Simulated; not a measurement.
# Ca_Ga in GaN (P6_3mc), charge +1, part 2 of 2

Aim: the structure, spin and electronic states of Ca_Ga in GaN (P6_3mc) with charge +1. The model is a cell of 72 host atoms with 1 Ga taken out and 1 Ca put in.

Plane-wave PAW DFT, r2SCAN; relaxation and single points of a defect supercell at fixed charge in a uniform background.

So far: Starting point; Relaxation, r2SCAN.

### Step 2. Relaxation, r2SCAN (continued)

Level of this step: plane-wave PAW DFT, r2SCAN; relaxation of all atoms of a defect supercell at fixed charge in a uniform background; PAW set soft_1.

Relaxation path:

| step | energy less that of the first step (eV) | largest force component (eV/Å) |
| --- | --- | --- |
| 1 | 0.0000 | 5.6597 |
| 2 | -3.4127 | 1.9363 |
| 3 | -3.8545 | 2.7134 |
| 4 | -4.2400 | 0.1272 |
| 5 | -4.2432 | 0.0847 |
| 6 | -4.2452 | 0.0331 |
| 7 | -4.2444 | 0.0941 |
| 8 | -4.2459 | 0.0063 |

Relaxation step 7 was tried and not accepted.

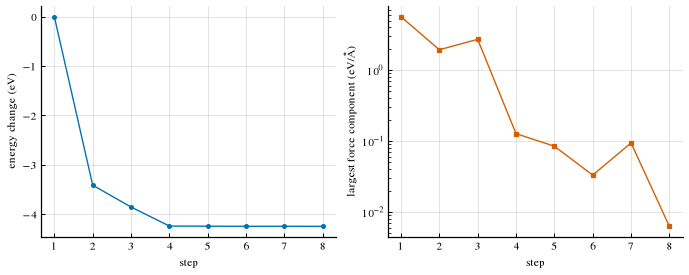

Energy and largest force along the relaxation.

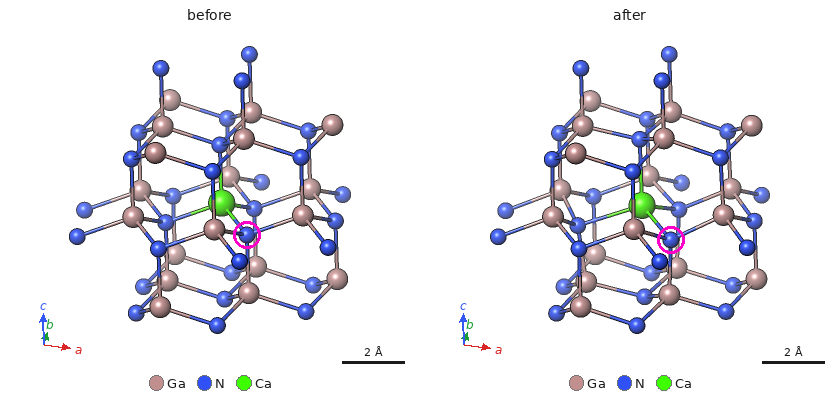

Before and after: the atoms that start within 5 Å of the centre. N35, which moves most, is ringed if it is among them.

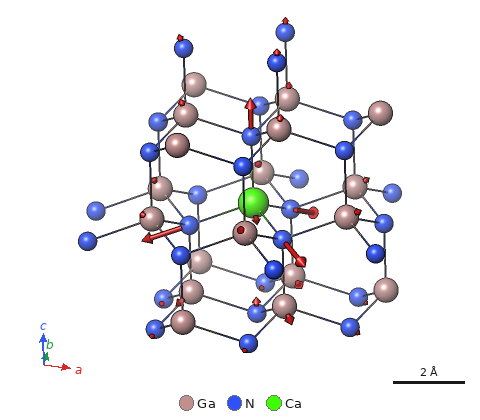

Displacements in the relaxation from the typed sites near the centre, exaggerated, the mean shift taken out; the longest in the cell stands for 0.31 Å.

The atoms that moved most (Å, from the sites as typed, ahead of the random displacement, the mean shift of all atoms taken out):

| atom | dx | dy | dz | length |
| --- | --- | --- | --- | --- |
| N35 | 0.255 | -0.146 | -0.095 | 0.309 |
| N43 | -0.007 | 0.290 | -0.099 | 0.306 |
| N11 | -0.246 | -0.132 | -0.094 | 0.295 |
| N40 | 0.003 | -0.003 | 0.220 | 0.220 |
| Ga33 | 0.053 | -0.032 | -0.059 | 0.086 |
| Ga9 | -0.049 | -0.032 | -0.053 | 0.079 |
| Ga41 | 0.003 | 0.049 | -0.061 | 0.078 |
| Ca34 | 0.012 | -0.001 | -0.068 | 0.069 |

The largest force component ends at 0.0063 eV/Å, within the tolerance of 0.02 eV/Å. The energy fell by 4.25 eV, counted from the randomly displaced start.

Neighbours of Ca34 at the end:

| atom | distance (Å) |
| --- | --- |
| N35 | 2.223 |
| N11 | 2.228 |
| N43 | 2.231 |
| N40 | 2.241 |
| N36 | 3.097 |
| Ga33 | 3.200 |
| Ga41 | 3.201 |
| Ga9 | 3.206 |
| Ga58 | 3.217 |
| Ga26 | 3.222 |
| Ga66 | 3.223 |
| Ga2 | 3.225 |
| Ga42 | 3.233 |
| Ga10 | 3.235 |

### Step 3. Levels and charges at this geometry

The relaxed structure is kept and the sampling changed to a 2×2×2 shifted mesh. This run also reports how far each state near the gap is spread, and the spin density at the nuclei.

The sampling is now a 2×2×2 shifted mesh.

The input, qp1_M2.point/input.yaml:

```yaml
crystal:
  checkpoint: "../qp1_M2.relax.run"
  host: checkpoint
total_charge: 1
basis:
  ecutwfc: 500
  xc_grid: 2
hamiltonian:
  xc: r2scan
  pseudopotentials: { kind: paw, paw: { folder: soft_1 } }
kpoints:
  mp_grid: { grid: [2, 2, 2], shift: [0.5, 0.5, 0.5] }
magnetization:
  spin_polarized: true
  initial_magnetization: 2
  spin_locking: { lock_magnetization: hard }
scf:
  occupations: { method: fermi_dirac, width: 0.01 }
  max_iter: 60
output:
  forces: true
  eigenvalues: true
  charged_corrections:
    epsilon: [5.83, 5.83, 6.02]
    static_epsilon: [10.1, 10.1, 11.19]
    defect_position: [0.444444, 0.555556, 0.499553]
  eigenstates: { localisation: true }
  populations: true
  efg: {}
checkpoint:
  read: "../qp1_M2.relax.run"
  write: "../qp1_M2.point.run"
  compress: false
  write_wavefunctions: false
  write_every: 100000
```

On the command line:

```sh
dft run input.yaml --threads 4 --pin off --max-ram 15073MiB --backend cpu --events-out ev --progress --plain --runs-dir out
```

Numbers of over 12 decimals in the logs are rounded to 6 here.

The log of the run:

```text
[...]
crystal.checkpoint: the structure is that of <dir>, a `relax` run, at its step 8: its result, under r2scan at a charge of 1 e; 72 atoms read, 0 with a starting moment; crystal.structure_sha256 for this input is
[...]
Crystal: 72 atoms, lattice volume = 818.845 Å³
Basis set: ecut = 500 eV, 20899 PW (Γ), exchange–correlation on 144×144×160 points (8 copies of the dense FFT grid, shifted against one another)
Bands: 395, of which v1, the nominal top of the filled ones, is band 322 counted from 1 (321 counted from 0)
Symmetry: 1 space group operations
[...]
k-points: 4 of 8 (time reversal used)
[...]
Stability of the state it starts from, as read at its close in the collinear treatment: not read, because the mixer in use, unlike msr1, does not test its closes by its own steps (another_mixer); its run was given moments
Starting moments: Σ|m| = 2 μB on 72 of 72 sites; this step starts from the density that it was given
[...]
SCF iter  14: F=-148388.817526 eV  HF=-148388.817526 eV  |F-HF|=6.11e-10  |Δ(HF+E_count)|=   6.78e-9  Δρ=1.37e-6 (↑1.11e-6 ↓1.37e-6)  dr2=3.42e-8  dr2_τ=3.18e-10  dr2_m=9.24e-10  M=2.000 μB ∫|m|=2.375 μB  ethr=1.30e-11  ⟨swp⟩=3.0  Hψ=7270  notcnv=0
SCF 1 converged in 14 iterations: F = -148388.817526 eV  dr2 = 3.42e-8
[...]
this state was not tested for a lower state beside it, because the mixer in use, unlike msr1, does not test its closes by its own steps (another_mixer; see scf.mixing.algorithm and scf.lower_state_search)
SCF converged after 14 iterations
Magnetization: 2.0000 μB (323.0000 up, 321.0000 down)
Absolute magnetization: 2.3776 μB (∫|ρ↑−ρ↓|, with the PAW one-centre terms)
[...]
Per-site moments (μB) at R_I (Å): [(0.000136723, 0.799282), (0.00244682, 0.787274), (0.010470, 0.800832), [... 69 left out ...]
Free energy (F): -148388.817526 eV
[...]
Internal energy: -148388.817116 eV  (E = F + TS)
E sigma→0 (E₀):  -148388.817321 eV
Entropy (-TS):   -0.000410 eV (-0.006 meV/atom)
Fermi energy:    9.412446 (↑ 11.070802, ↓ 9.406007) eV
[...]
--- Forces (eV/Å), atoms counted from 1 ---
  atom   1  Ga     0.02453533    -0.00294396     0.01302799
  atom   2  Ga     0.01076558    -0.00065285     0.01795783
  [... 8 atoms left out ...]
  atom  11  N     -0.00391431    -0.07049573    -0.00346762
  [... 22 atoms left out ...]
  atom  34  Ca    -0.04461896     0.04235495    -0.02397402
  atom  35  N      0.04976855    -0.06162286    -0.04908873
  atom  36  N     -0.02519015     0.01135783     0.01755887
  [... 3 atoms left out ...]
  atom  40  N     -0.02477292     0.00830654    -0.00654231
  [... 1 atom left out ...]
  atom  42  Ga     0.04068658     0.01141486     0.02521487
  atom  43  N      0.06765391     0.00502294    -0.00498639
  [... 14 atoms left out ...]
  atom  58  Ga     0.00610557    -0.01980059     0.02530473
  [... 7 atoms left out ...]
  atom  66  Ga    -0.04860405    -0.04239410     0.01799602
  [... 6 atoms left out ...]
  max |Σ_I F_I| component: 1.03e-2 eV/Å
--- PAW observables at the nuclei: V_zz in 10²¹ V/m², potentials from the cell's mean, atoms counted from 1 ---
  [... 2 lines on atoms farther from the defect left out ...]
  atom   2  Ga V_zz =    -2.440016   η = 0.6837   by run symmetry: allowed
            electrostatic potential = -4135.208858 V   contact ρ = 191345.157803 e/Å³   contact ρ_s (e/Å³): all electrons -0.651229, valence -0.642212
  [... 16 lines on atoms farther from the defect left out ...]
  atom  11  N  V_zz =    -0.845071   η = 0.7262   by run symmetry: allowed
[...]
atom  34  Ca V_zz =    -0.352323   η = 0.3891   by run symmetry: allowed
[...]
atom  35  N  V_zz =    +0.917286   η = 0.7009   by run symmetry: allowed
[...]
atom  36  N  V_zz =    -0.217139   η = 0.1023   by run symmetry: allowed
[...]
atom  40  N  V_zz =    -3.019585   η = 0.0102   by run symmetry: allowed
[...]
atom  42  Ga V_zz =    -2.515916   η = 0.9281   by run symmetry: allowed
[...]
atom  43  N  V_zz =    +0.842394   η = 0.8689   by run symmetry: allowed
[...]
atom  58  Ga V_zz =    -2.457153   η = 0.9511   by run symmetry: allowed
[...]
atom  66  Ga V_zz =    -2.404404   η = 0.7827   by run symmetry: allowed
[...]
F Makov-Payne    = n/a  (the rows are of the electrons' constant alone; dft place-levels tells what screens the charge)
[...]
--- Band table (eV; the first three rows and the last of 8) ---
[...]
[... further k-points left out ...]
--- Löwdin populations: 72 sites ---
  site symbol       q [e]    m [muB]
     0     Ga     12.1361    -0.0024
     1     Ga     12.1751    -0.0185
  [... 8 atoms left out ...]
    10      N      5.8601     0.3676
  [... 22 atoms left out ...]
    33     Ca      8.1673     0.0062
    34      N      5.8486     0.4031
    35      N      5.7984     0.0826
  [... 3 atoms left out ...]
    39      N      5.9332     0.1437
  [... 1 atom left out ...]
    41     Ga     12.1744    -0.0202
    42      N      5.8507     0.3921
  [... 14 atoms left out ...]
    57     Ga     12.1755    -0.0203
  [... 7 atoms left out ...]
    65     Ga     12.1758    -0.0195
  [... 6 atoms left out ...]
  spilling = 0.002060 (of n_electrons = 644.000000)
```

Run time: 8.1 min. Hardware: 4 threads of Arm Neoverse V2, shared host; peak memory 8 GiB.

Under r2SCAN at a 2×2×2 shifted mesh the largest force component on this structure is 0.10 eV/Å.

From eigenstates.tsv, first k-point; energies on the run's zero. The participation number counts the atoms that a state is spread over, of 72; bands count from 0.

| spin | band | energy (eV) | occupation | participation | largest share on | share |
| --- | --- | --- | --- | --- | --- | --- |
| down | 315 | 8.877 | 1.00 | 41.3 | N16 | 0.05 |
| down | 316 | 8.926 | 1.00 | 42.9 | N32 | 0.05 |
| down | 317 | 8.975 | 1.00 | 39.8 | N35 | 0.05 |
| down | 318 | 9.114 | 1.00 | 28.5 | N40 | 0.11 |
| down | 319 | 9.187 | 1.00 | 36.6 | N11 | 0.08 |
| down | 320 | 9.207 | 1.00 | 23.7 | N40 | 0.12 |
| down | 321 | 9.457 | 0.01 | 12.5 | N40 | 0.16 |
| down | 322 | 9.663 | 0.00 | 7.9 | N35 | 0.27 |
| down | 323 | 13.438 | 0.00 | 68.4 | N19 | 0.02 |
| down | 324 | 14.127 | 0.00 | 56.0 | Ca34 | 0.04 |
| down | 325 | 14.242 | 0.00 | 58.8 | N36 | 0.03 |
| up | 317 | 8.847 | 1.00 | 42.7 | N39 | 0.05 |
| up | 318 | 8.892 | 1.00 | 43.0 | N31 | 0.04 |
| up | 319 | 8.914 | 1.00 | 42.0 | N28 | 0.04 |
| up | 320 | 8.996 | 1.00 | 23.2 | N40 | 0.16 |
| up | 321 | 9.157 | 1.00 | 37.3 | N40 | 0.09 |
| up | 322 | 9.183 | 1.00 | 43.5 | N71 | 0.04 |
| up | 323 | 13.389 | 0.00 | 68.4 | N19 | 0.02 |
| up | 324 | 14.087 | 0.00 | 55.1 | Ca34 | 0.04 |
| up | 325 | 14.185 | 0.00 | 59.2 | N36 | 0.03 |
| up | 326 | 14.393 | 0.00 | 58.7 | Ca34 | 0.06 |
| up | 327 | 14.479 | 0.00 | 61.9 | Ca34 | 0.03 |

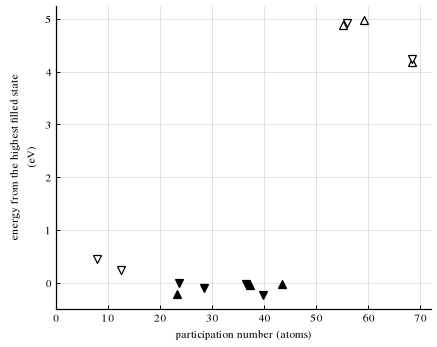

States next to the filling edge at the first k-point: energy against spread. Filled marks are occupied, open marks empty; triangles up and down are the spins.

Under r2SCAN at the first k-point of a 2×2×2 shifted mesh, the highest filled state is spin down, spread over 24 of 72 atoms, and the lowest empty one, 0.25 eV above it, is spin down, spread over 13 of 72 atoms.

Löwdin populations of the atoms near the centre, and their excess over far atoms of the same element, which can also hold differences between inequivalent host sites (the log counts sites from 0):

| atom | distance from the centre (Å) | electrons | excess |
| --- | --- | --- | --- |
| Ca34 | 0.06 | 8.167 | - |
| N40 | 2.18 | 5.933 | 0.128 |
| N11 | 2.24 | 5.860 | 0.055 |
| N43 | 2.25 | 5.851 | 0.046 |
| N35 | 2.25 | 5.849 | 0.044 |
| N36 | 3.16 | 5.798 | -0.007 |
| Ga66 | 3.22 | 12.176 | 0.041 |
| Ga58 | 3.22 | 12.175 | 0.041 |

The largest moments in the atoms' spheres: N35 0.29, N43 0.28, N11 0.26, N27 0.12, N59 0.12, N51 0.11 μB.

Isotropic hyperfine couplings from the contact spin densities (Fermi contact term with core polarisation, no dipolar part), the largest:

| atom | isotope | distance from the centre (Å) | contact spin density (e/Å³) | A (MHz) |
| --- | --- | --- | --- | --- |
| Ga42 | 69Ga | 3.22 | -0.695 | -55.4 |
| Ga58 | 69Ga | 3.22 | -0.689 | -54.9 |
| Ga26 | 69Ga | 3.23 | -0.689 | -54.9 |
| Ga10 | 69Ga | 3.23 | -0.674 | -53.8 |
| Ga66 | 69Ga | 3.22 | -0.665 | -53.0 |
| Ga2 | 69Ga | 3.22 | -0.651 | -51.9 |
| Ga41 | 69Ga | 3.25 | -0.488 | -38.9 |
| Ga33 | 69Ga | 3.26 | -0.484 | -38.6 |
| Ga9 | 69Ga | 3.25 | -0.473 | -37.7 |
| Ga50 | 69Ga | 5.51 | -0.429 | -34.2 |

From the caveats of place-levels on the r2SCAN run of this state at a 2×2×2 shifted mesh, each cut to its opening words:

- charge +1 (2 μB): it parts from the run at its places by a charge that spreads by about 1.6 Å along one vector (1.4 Å or more is wide), by its potential at epsilon [5.83, 5.83, [...]
- charge +1 (2 μB): a band-filling correction moves a carrier to the host's band edge, which changes its energy by -0.153 eV
- charge +1 (2 μB): its alignment with the host at atomic sites is doubtful: the mean over the far sites moves by -0.0885 eV from their farther parts to their nearer, more than [...]
- charge +1 (2 μB): its displacements don't fall off away from the defect: farther atoms stand 0.016 Å off the host's places
- charge +1 (2 μB): flagged: stability check not made

### Step 4. Outcome

| Item | Value |
| --- | --- |
| charge | +1 |
| total moment | 2.00 μB, locked in the input |
| energy gained in the first finished relaxation of this state as set up | 4.25 eV, from the randomly displaced start |
| largest displacement from the ideal sites | 0.31 Å |
| neighbours of Ca34 | N 2.22, N 2.23, N 2.23, N 2.24, N 3.10, Ga 3.20, Ga 3.20, Ga 3.21, Ga 3.22, Ga 3.22, Ga 3.22, Ga 3.22, Ga 3.23, Ga 3.23 Å |
| move of Ca34 off its site | 0.07 Å |
| highest filled state at the first k-point | spin down, spread over 24 of 72 atoms |
| lowest empty state at the first k-point | 0.25 eV above it, spin down, spread over 13 of 72 atoms |
| largest moment in an atom's sphere | 0.29 μB on N35; 2 others come within a tenth of that |

What this shows: At charge +1 the cell relaxes by 4.25 eV from its start (a figure that depends in part on that start) in its first finished relaxation; after the last one (r2SCAN) atoms stand up to 0.31 Å from the ideal sites; at the first k-point the highest filled state is spread over 24 of 72 atoms and the lowest empty one lies 0.25 eV above it. place-levels (r2SCAN) holds charge +1 at 2 μB (lowest) and 0 μB (0.12 eV over the lowest), and puts (+1/0) at 0.00 eV (with band filling) above the valence top, with a gap of 2.35 eV. The energy fell by 4.246 eV from the randomly displaced start; against the sites as typed, N35 ends farthest off, by 0.31 Å, once the mean shift is taken out. Against a neutral run at the same places, place-levels reads the difference in charge as wide (1.61 Å where it is widest against the cell, wide from 1.43 Å); the carrier so read can be that of either run. Under r2SCAN at a 2×2×2 shifted mesh, the place-levels run that reads this state adds a band-filling term of -0.15 eV, which it does where it finds carriers beyond a band edge of the host. Under r2SCAN the spin or a carrier reads as spread out; as far as it is, those hyperfine couplings shrink as the cell grows and aren't those of a centre alone. What this leaves open: r2SCAN makes the gap too small and tends to spread out bound carriers.

[Logs are printed without paths, hosts, clocks, repeated set-up lines and the standing remarks that a program may print on its own settings, such as how far it seeks lower states.]

[Hosts, paths, dates, database ids (printed as entryN), source tags and the programs' standing remarks are cut or masked in the printed files.]

[A defect's name tells the site on which it was built; relaxed atoms can leave that site.]

[For some hosts the program warned that the k-mesh of the response run may be too coarse for force constants and the static dielectric constant; such warnings are not shown here.]
